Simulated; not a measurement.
## TiAl$_{15}$As$_{16}$ (charge +1): geometry relaxation (part 1 of 3)

The run: geometry relaxation of TiAl$_{15}$As$_{16}$ (defect cell, 32 atoms in the cell, total charge +1). Method and program: DFT PBE, scalar-relativistic, plane waves, PAW, spin-polarised.

The structure derives from a Materials Project entry. It belongs to a series of runs on one base structure; here: Ti on a Al site (a), charge +1, atoms relaxed at the host's cell, started again with a moment of 2 μB.

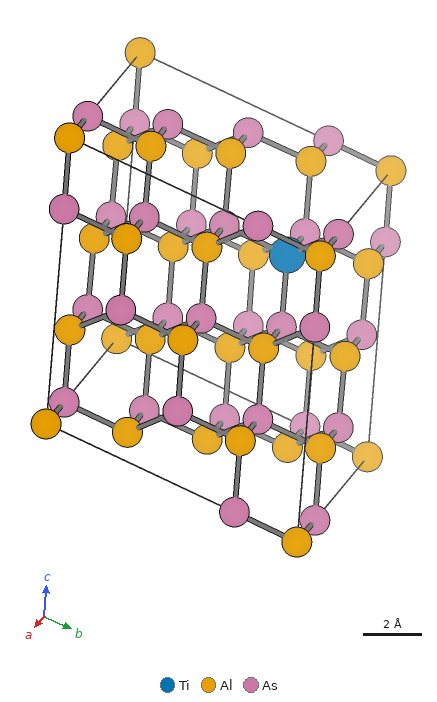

The starting structure (ball-and-stick view of the cell of the calculation, seen slightly off an axis). An atom can appear more than once, as a periodic image. Near neighbours in the periodic cell (some may lie outside the picture): Ti has 4 As at 2.49 Å; Al has 4 As at 2.47 to 2.51 Å; As has 3 Al at 2.51 Å and 1 Ti at 2.49 Å; As has 4 Al at 2.47 to 2.48 Å.

**Summary**

| quantity | value |
| --- | --- |
| outcome | converged |
| electrons treated | 296 |
| free energy | −88282.0245 eV |
| Fermi energy | 6.339 eV |
| gap on the k-point mesh | 1.31 eV |
| net moment of the cell | 0.00 μB |
| integrated absolute moment | 0.00 μB |
| final volume | 751.71 Å³ |
| largest force (length of the vector) at the end | 0.004 eV/Å |
| hardware | 4 threads of Intel Xeon (Granite Rapids), 32 GiB of memory available, shared host |
| wall time | 29 s (CPU time 1.8 min) |
| peak memory | 2.8 GiB |

**Remarks**

The program warns: some starting moments were not kept. The cell is charged and computed with a neutralising background, so its energy and pressure depend on the cell and aren't those of a real crystal.

**Input file**
```yaml
crystal:
  lattice:
    - [5.727912321, 5.727912321, 5.727912321]
    - [-5.727912321, 5.727912321, -5.727912321]
    - [-5.727912321, -5.727912321, 5.727912321]
  atoms:
    - { symbol: Ti, position: [0.5, 0.75, 0.75], spin: 2.0 }
    - { symbol: Al, position: [0.5, 0.5003799139, 0.0032376099] }
    - { symbol: Al, position: [0.7532376099, 0.5003799139, 0.75] }
    - { symbol: Al, position: [0.5, 0.25, 0.25] }
    - { symbol: Al, position: [0.7496200861, 0.252857696, -0.0003799139] }
    - { symbol: Al, position: [0.0, 0.25, 0.75] }
    - { symbol: Al, position: [0.5, 0.0032376099, 0.5003799139] }
    - { symbol: Al, position: [0.7496200861, -0.0003799139, 0.252857696] }
    - { symbol: Al, position: [0.002857696, -0.0003799139, -0.0003799139] }
    - { symbol: Al, position: [0.2503799139, 0.0032376099, 0.75] }
    - { symbol: Al, position: [0.7532376099, 0.75, 0.5003799139] }
    - { symbol: Al, position: [0.0, 0.75, 0.25] }
    - { symbol: Al, position: [0.2503799139, 0.75, 0.0032376099] }
    - { symbol: Al, position: [-0.002857696, 0.4967623901, 0.4967623901] }
    - { symbol: Al, position: [0.2467623901, 0.4967623901, 0.247142304] }
    - { symbol: Al, position: [0.2467623901, 0.247142304, 0.4967623901] }
    - { symbol: As, position: [0.7510385997, 0.0010385997, 0.0010385997] }
    - { symbol: As, position: [0.7503507009, 0.75, 0.2500285766] }
    - { symbol: As, position: [2.85766e-05, 0.75, 0.0003507009] }
    - { symbol: As, position: [0.7496778758, 0.4996492991, 0.4996492991] }
    - { symbol: As, position: [-2.85766e-05, 0.5003221242, 0.2499714234] }
    - { symbol: As, position: [0.2496492991, 0.4996492991, -0.0003221242] }
    - { symbol: As, position: [0.7503507009, 0.2500285766, 0.75] }
    - { symbol: As, position: [-2.85766e-05, 0.2499714234, 0.5003221242] }
    - { symbol: As, position: [0.2503221242, 0.2499714234, 0.2499714234] }
    - { symbol: As, position: [0.5, 0.2500285766, 0.0003507009] }
    - { symbol: As, position: [2.85766e-05, 0.0003507009, 0.75] }
    - { symbol: As, position: [0.2496492991, -0.0003221242, 0.4996492991] }
    - { symbol: As, position: [0.5, 0.0003507009, 0.2500285766] }
    - { symbol: As, position: [0.2489614003, 0.75, 0.75] }
    - { symbol: As, position: [0.5, 0.75, 0.4989614003] }
    - { symbol: As, position: [0.5, 0.4989614003, 0.75] }
  host:
    lattice:
      - [0.0, 2.8639561605, 2.8639561605]
      - [2.8639561605, 0.0, 2.8639561605]
      - [2.8639561605, 2.8639561605, 0.0]
    atoms:
      - { symbol: Al, position: [0.0, 0.0, 0.0] }
      - { symbol: As, position: [0.75, 0.75, 0.75] }
total_charge: 1
basis:
  ecutwfc: 420
  xc_grid: 2
kpoints:
  mp_grid: { grid: [2, 2, 2], shift: [0.5, 0.5, 0.5] }
hamiltonian:
  xc: pbe
scf:
  occupations: { method: gaussian, width: 0.01 }
output:
  forces: true
  stress: false
  eigenvalues: true
  populations: true
  charged_corrections:
    defect_position: [0.5, 0.75, 0.75]
    epsilon: [[11.5641, 0.0, 0.0], [0.0, 11.5641, 0.0], [0.0, 0.0, 11.5641]]
  write_density: true
  write_potential: true
  elf: true
  volumetric_format: npy
magnetization:
  spin_polarized: true
relax:
  adjacent_minimum: "off"
  f_tol: 0.025
  max_steps: 45
```

Run as:
```bash
dft run input.yaml --threads 4 --pin off --max-ram 10240MiB --backend cpu --events-out ev --progress --plain --runs-dir out
```

**What the program printed**
```
Engine: dft, x86_64-unknown-linux-gnu
Pseudopotentials: kind: paw
Pseudopotential: Ti, paw, valence charge 12, recommended cutoff 420 eV (normal), Ti.paw
Pseudopotential: Al, paw, valence charge 3, recommended cutoff 420 eV (normal), Al.paw
Pseudopotential: As, paw, valence charge 15, recommended cutoff 420 eV (normal), As.paw
Functional definition: PBE
  parameter kappa = 0.804
  parameter beta = 0.06672455060314922
  exchange = pbe_x(kappa = kappa, mu = beta*pi^2/3)
  correlation = pbe_c(beta = beta)
Crystal: 32 atoms, lattice volume = 751.708 Å³
Basis set: ecut = 420 eV, 14771 PW (Γ), exchange–correlation on 144×144×144 points (8 copies of the dense FFT grid, shifted against one another)
Bands: 181, of which v1, the nominal top of the filled ones, is band 148 counted from 1 (147 counted from 0)
Symmetry: 24 space group operations
Space group: I-43m (ITA 217), of the structure as read, at distance tolerance 9.1e-5 Å
Magnetic group: BNS 217.78 (UNI 1580), of the structure as read, at distance tolerance 9.1e-5 Å
k-points: 2 of 8 (time reversal used)
Non-local potential: Ti, projectors of the file, l = 0: 3, l = 1: 2, l = 2: 3, l = 3: 1
Non-local potential: Al, projectors of the file, l = 0: 2, l = 1: 2, l = 2: 1
Non-local potential: As, projectors of the file, l = 0: 2, l = 1: 2, l = 2: 3, l = 3: 1
PAW form: soft (Blöchl's): semilocal exchange-correlation on the pseudo side does not see the compensation charge
PAW one-centre angular grid: Ti, 590 points (default); XC on 64 Gauss nodes
PAW one-centre angular grid: Al, 110 points (default); XC on 64 Gauss nodes
PAW one-centre angular grid: As, 590 points (default); XC on 64 Gauss nodes
Initial density: superposition of atomic densities (chi_scale 0.1, normalization cell)
Starting moments: Σ|m| = 2 μB on 1 of 32 sites
Initial wavefunctions: pseudopotential atomic-orbital guess
Functional: x = pbe(κ = 0.804, μ = 0.2195149727645171), c = pbe(β = 0.06672455060314922)
SCF iter   1: F=—  HF=-88286.019904 eV  |F-HF|=—  |Δ(HF+E_count)|=         —  Δρ=2.34e-2 (↑2.34e-2 ↓2.13e-2)  dr2=1.88e1  dr2_m=6.78e-1  M=0.000 μB ∫|m|=1.724 μB  β_m=0.30  ethr=3.10e-3  ⟨swp⟩=6.0  Hψ=2766  notcnv=0  defer=10
Mixer restart at iter 1: flushing history
preconditioner: auto → Resta (q_TF=auto, 2.336 Å⁻¹)  ε∞=4.4  [insulator: Δε(μ)=1.039 eV  Ē_g=8.261 eV  σ=0.010 eV  W_gap=1.00  n_scr=176 (ndim 8)  ℏωp=15.3 eV  f_vac=0.000  D(μ)=0.00/eV (n_scr^D=0)  ε∞_Penn≈4.4]
spin=Collinear: Resta preconditioning applied to the charge; magnetization (m = ρ↑ − ρ↓) channel mixes plain (no charge-response kernel on spin).
SCF iter   2: F=—  HF=-88283.550553 eV  |F-HF|=—  |Δ(HF+E_count)|=    2.47e0  Δρ=1.68e-2 (↑1.68e-2 ↓1.59e-2)  dr2=9.30e0  dr2_m=3.81e-1  M=0.000 μB ∫|m|=1.572 μB  β_m=0.64  ethr=3.10e-3  ⟨swp⟩=2.2  Hψ=867  notcnv=0  defer=111
SCF iter   3: F=—  HF=-88281.830194 eV  |F-HF|=—  |Δ(HF+E_count)|=    1.72e0  Δρ=4.36e-3 (↑3.30e-3 ↓4.36e-3)  dr2=3.31e-1  dr2_m=4.08e-2  M=0.000 μB ∫|m|=0.915 μB  β_m=0.63  ethr=3.10e-3  ⟨swp⟩=2.2  Hψ=977  notcnv=0  defer=111
SCF iter   4: F=—  HF=-88281.907011 eV  |F-HF|=—  |Δ(HF+E_count)|=   7.68e-2  Δρ=2.62e-3 (↑1.66e-3 ↓2.62e-3)  dr2=9.31e-2  dr2_m=1.92e-2  M=0.000 μB ∫|m|=0.661 μB  β_m=0.81  ethr=1.12e-4  ⟨swp⟩=3.0  Hψ=1381  notcnv=0  defer=111
SCF iter   5: F=—  HF=-88282.021256 eV  |F-HF|=—  |Δ(HF+E_count)|=         —  Δρ=1.51e-3 (↑1.45e-3 ↓1.51e-3)  dr2=4.18e-3  dr2_m=1.45e-2  M=0.000 μB ∫|m|=0.160 μB  β_m=0.81  ethr=3.14e-5  ⟨swp⟩=3.8  Hψ=1428  notcnv=0  defer=110
Mixer restart at iter 5: flushing history
SCF iter   6: F=—  HF=-88282.022423 eV  |F-HF|=—  |Δ(HF+E_count)|=   1.17e-3  Δρ=6.55e-4 (↑6.55e-4 ↓5.33e-4)  dr2=8.56e-4  dr2_m=2.28e-3  M=0.000 μB ∫|m|=0.074 μB  β_m=0.91  ethr=1.41e-6  ⟨swp⟩=2.5  Hψ=1214  notcnv=0  defer=110
SCF iter   7: F=—  HF=-88282.024440 eV  |F-HF|=—  |Δ(HF+E_count)|=   2.02e-3  Δρ=8.94e-5 (↑8.85e-5 ↓8.94e-5)  dr2=2.11e-4  dr2_m=2.97e-5  M=0.000 μB ∫|m|=0.012 μB  β_m=0.93  ethr=2.89e-7  ⟨swp⟩=2.5  Hψ=1415  notcnv=0  defer=110
SCF iter   8: F=—  HF=-88282.024509 eV  |F-HF|=—  |Δ(HF+E_count)|=   6.99e-5  Δρ=3.95e-5 (↑3.95e-5 ↓2.23e-5)  dr2=4.62e-5  dr2_m=1.72e-6  M=0.000 μB ∫|m|=0.003 μB  β_m=0.87  ethr=7.11e-8  ⟨swp⟩=2.0  Hψ=1336  notcnv=0  defer=110
SCF iter   9: F=—  HF=-88282.024501 eV  |F-HF|=—  |Δ(HF+E_count)|=   8.10e-6  Δρ=1.25e-5 (↑1.25e-5 ↓9.84e-6)  dr2=3.91e-6  dr2_m=4.35e-8  M=0.000 μB ∫|m|=0.001 μB  β_m=0.80  ethr=1.56e-8  ⟨swp⟩=2.0  Hψ=1232  notcnv=0  defer=110
SCF iter  10: F=—  HF=-88282.024501 eV  |F-HF|=—  |Δ(HF+E_count)|=   8.37e-7  Δρ=4.18e-6 (↑4.18e-6 ↓4.02e-6)  dr2=1.05e-6  dr2_m=6.45e-10  M=0.000 μB ∫|m|=0.000 μB  β_m=0.90  ethr=1.32e-9  ⟨swp⟩=2.0  Hψ=1310  notcnv=0  defer=110
SCF iter  11: F=-88282.024495 eV  HF=-88282.024503 eV  |F-HF|=8.13e-6  |Δ(HF+E_count)|=   2.57e-6  Δρ=1.09e-5 (↑9.77e-6 ↓1.09e-5)  dr2=8.79e-6  dr2_m=2.26e-9  M=0.000 μB ∫|m|=0.000 μB  ethr=3.55e-10  ⟨swp⟩=14.8  Hψ=5601  notcnv=0
WARN: the starting moments were not kept: the SCF closed with an absolute magnetisation of 1.1e-4 μB, where they sum to 2 μB in size (1 site). That is at most 0.1 of that sum. Measured as dr2_m measures the in/out step, that magnetisation stands 1.0e-9 eV from none, at or under the dr2_threshold of 1.6e-5 eV: it is no larger than a step whose dr2_m would equal this threshold. The system may hold no moment; this SCF shows only that its start led to no more than that. To try another start: raise the starting moments (crystal.atoms[].spin, magnetization.per_species, magnetization.initial_magnetization, or on a non-collinear deck that types none of these the spinor_matrix: blocks that start its atoms; where the total moment is fixed, keep their sum and leave initial_magnetization as it is; typed ones take the place of any that the run laid by itself, positive ones on a crystal's lanthanoids without a Hubbard term where scf.initial_density.shell_occupations: [] is typed) or, if the notice of its spin-set hold's release reads "site moments contracting" or "site moments show no strong build", lengthen the hold (scf.mixing.spin_hold: { on: { confirm: 4 } }). Each may lead to a state that holds a moment. A second SCF, from the converged charge density, with the starting moments and any scf.initial_density.shell_occupations laid on it anew, would have followed, and was not run: the deck does not ask for one (magnetization.retry_lost_moments is false, the default). To let it run, set magnetization.retry_lost_moments: true and run the deck again, where that key's refused combinations let it; where memory then withholds it, that run's warning says so.
SCF 1 converged in 11 iterations: F = -88282.024495 eV  dr2 = 8.79e-6
  greatest PAW one-centre occupation: 0.999 electrons in one spin orbital (limit 2), on the As atom at site 31 (counted from 0), in its partial waves of l = 2
relax step   1: F+E_penalty+E_count = -88282.02449497 eV  Δ(F+E_penalty+E_count) = +0.000e0 eV  max|allowed force component| = 3.965e-3 eV/Å  Δτ_max = 0.0000 Å  (11 SCF iters, dr2 threshold 1.56e-5 eV, accepted)
Initial density: handed on by an earlier stage of this run
Starting moments: Σ|m| = 2 μB on 1 of 32 sites; this step starts from the density that it was given
Initial wavefunctions: those handed on with the density
iter 1 solved again at ethr=8.74e-11 eV; its pass at ethr=3.10e-3 eV (dr2=2.59e-7 eV) is discarded
SCF iter   1: F=—  HF=-88282.024502 eV  |F-HF|=—  |Δ(HF+E_count)|=         —  Δρ=2.47e-6 (↑1.44e-6 ↓2.47e-6)  dr2=2.59e-7  dr2_m=5.09e-9  M=0.000 μB ∫|m|=0.000 μB  β_m=0.65  ethr=8.74e-11  ⟨swp⟩=1.0  Hψ=1704  notcnv=0
preconditioner: auto → Resta (q_TF=auto, 2.336 Å⁻¹)  ε∞=4.8  [insulator: Δε(μ)=1.310 eV  Ē_g=7.893 eV  σ=0.010 eV  W_gap=1.00  n_scr=176 (ndim 8)  ℏωp=15.3 eV  f_vac=0.008  D(μ)=0.00/eV (n_scr^D=0)  ε∞_Penn≈4.8]
spin=Collinear: Resta preconditioning applied to the charge; magnetization (m = ρ↑ − ρ↓) channel mixes plain (no charge-response kernel on spin).
SCF iter   2: F=—  HF=-88282.024502 eV  |F-HF|=—  |Δ(HF+E_count)|=   2.16e-7  Δρ=1.35e-6 (↑1.01e-6 ↓1.35e-6)  dr2=1.14e-7  dr2_m=6.64e-10  M=0.000 μB ∫|m|=0.000 μB  β_m=0.65  ethr=8.73e-11  ⟨swp⟩=2.0  Hψ=1067  notcnv=0
SCF iter   3: F=—  HF=-88282.024503 eV  |F-HF|=—  |Δ(HF+E_count)|=   9.35e-8  Δρ=3.93e-7 (↑3.76e-7 ↓3.93e-7)  dr2=5.42e-9  dr2_m=2.78e-11  M=0.000 μB ∫|m|=0.000 μB  β_m=0.62  ethr=3.85e-11  ⟨swp⟩=2.2  Hψ=1317  notcnv=0
SCF iter   4: F=—  HF=-88282.024503 eV  |F-HF|=—  |Δ(HF+E_count)|=  8.73e-10  Δρ=2.73e-7 (↑1.98e-7 ↓2.73e-7)  dr2=2.01e-9  dr2_m=2.84e-11  M=0.000 μB ∫|m|=0.000 μB  β_m=0.81  ethr=1.83e-12  ⟨swp⟩=2.0  Hψ=1306  notcnv=0
SCF iter   5: F=-88282.024503 eV  HF=-88282.024503 eV  |F-HF|=2.51e-8  |Δ(HF+E_count)|=   8.03e-9  Δρ=5.89e-7 (↑5.75e-7 ↓5.89e-7)  dr2=2.71e-8  dr2_m=4.87e-13  M=0.000 μB ∫|m|=0.000 μB  ethr=1.00e-12  ⟨swp⟩=4.8  Hψ=3541  notcnv=0
the starting moments were not kept: the SCF closed with an absolute magnetisation of 7.3e-7 μB, where they sum to 2 μB in size (1 site). That is at most 0.1 of that sum. Measured as dr2_m measures the in/out step, that magnetisation stands 7.0e-14 eV from none, at or under the dr2_threshold of 1.0e-7 eV: it is no larger than a step whose dr2_m would equal this threshold.
SCF 2 converged in 5 iterations: F = -88282.024503 eV  dr2 = 2.71e-8
  greatest PAW one-centre occupation: 0.999 electrons in one spin orbital (limit 2), on the As atom at site 29 (counted from 0), in its partial waves of l = 2
relax step   2: F+E_penalty+E_count = -88282.02450254 eV  Δ(F+E_penalty+E_count) = -7.568e-6 eV  max|allowed force component| = 4.024e-3 eV/Å  Δτ_max = 0.0000 Å  (5 SCF iters, accepted)
```

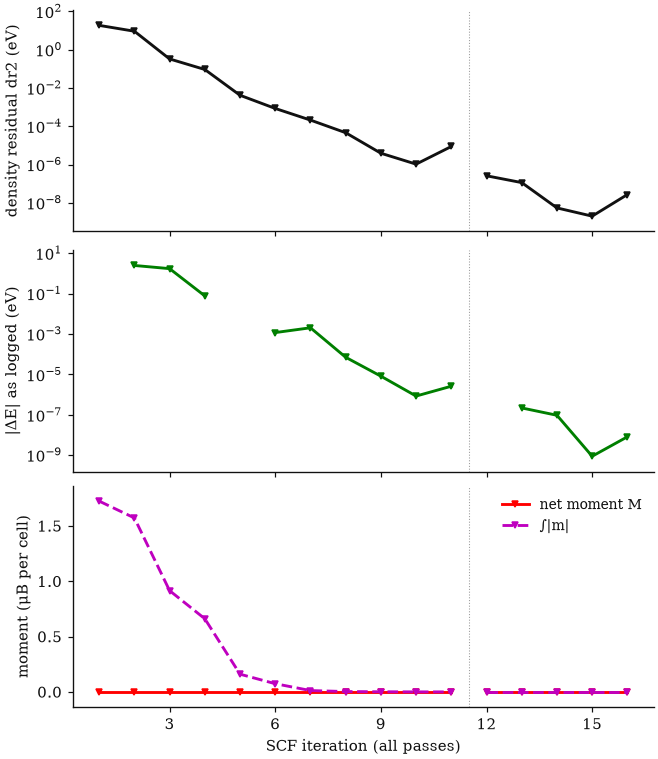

Convergence of the self-consistent field: density residual dr2, size of the energy change and magnetic moment against the SCF iteration. The dotted lines part the SCF passes of the relaxation: geometry steps, rejected trials and re-solves on a re-selected basis. The passes take 11 and 5 iterations. The net moment stays at 0.0 μB per cell, and ∫|m| falls to zero.

```
SCF converged after 5 iterations
Magnetization: 0.0000 μB (148.0000 up, 148.0000 down)
Absolute magnetization: 0.0000 μB (∫|ρ↑−ρ↓|, with the PAW one-centre terms)
Spin contamination: 0.0000 ħ² per cell (⟨S²⟩ above its minimum at these occupations)
Per-site moments (μB) at R_I (Å): [(-2.9649370195674236e-7, 1.0273571444648026), (4.5612095286464575e-9, 1.0187668075462222), (4.5612096028440935e-9, 1.0187668075462217), (2.4588828838766792e-9, 1.0217105218083136), (4.561209613242647e-9, 1.0187668075462217), (2.458882913724722e-9, 1.0217105218083133), (4.561209525493583e-9, 1.0187668075462217), (4.561209452842857e-9, 1.0187668075462206), (4.561209489784741e-9, 1.0187668075462215), (4.5612094635564935e-9, 1.0187668075462215), (4.5612093201033815e-9, 1.0187668075462222), (2.4588826821450837e-9, 1.0217105218083127), (4.5612093067450995e-9, 1.018766807546222), (4.561209671238419e-9, 1.0187668075462222), (4.5612095251123225e-9, 1.0187668075462222), (4.561209668573053e-9, 1.0187668075462226), (9.142416825098507e-9, 1.0273571444648026), (3.2541143884671205e-9, 1.0187668075462206), (3.254114370948343e-9, 1.0187668075462215), (3.254114448083732e-9, 1.0187668075462226), (3.2541143675501932e-9, 1.0187668075462222), (3.254114333516365e-9, 1.0187668075462222), (3.254114603582408e-9, 1.0187668075462217), (3.2541145154885614e-9, 1.0187668075462222), (3.254114528659063e-9, 1.0187668075462224), (3.2541144643426094e-9, 1.0187668075462215), (3.2541144746840156e-9, 1.0187668075462215), (3.254114469094986e-9, 1.0187668075462217), (3.2541143473244402e-9, 1.018766807546222), (9.142416632476078e-9, 1.0273571444648038), (9.14241651707338e-9, 1.0273571444648042), (9.142416676941444e-9, 1.0273571444648033)]
Free energy (F): -88282.024503 eV
Harris-Foulkes:  -88282.024503 eV  (|F-HF|=2.51e-8)
Internal energy: -88282.024503 eV  (E = F + TS)
```
